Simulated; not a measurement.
# Se: zone-centre modes as displacements

Selenium (Se, space group P3₁21, No. 152), with a = 3.946 Å and c = 5.120 Å. The arrows show how the atoms move in three of the vibrations at the zone centre; half a period later all arrows turn round. Modes computed with LDA by linear response (a plane-wave cutoff of 420 eV and 12 × 12 × 8 k-points), at the computed lattice constants.

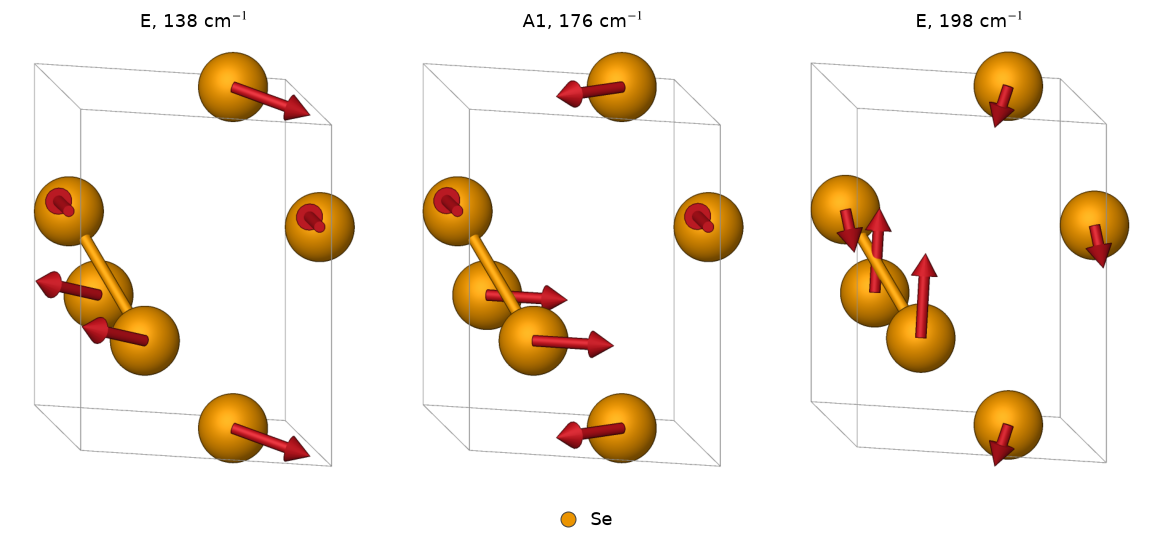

- The E mode at 138 cm⁻¹ is twofold, so the motion can also point elsewhere. It absorbs infrared light.
- The A1 mode at 176 cm⁻¹. It absorbs no infrared light.
- The E mode at 198 cm⁻¹ is twofold, so the motion can also point elsewhere. It absorbs infrared light.

Cost of the run (DFPT phonons, LDA, Se, 3 atoms, k-mesh 12×12×8, cutoff 420 eV): 6.3 min of wall time on 4 threads of Intel Xeon at 2.70GHz, shared host.
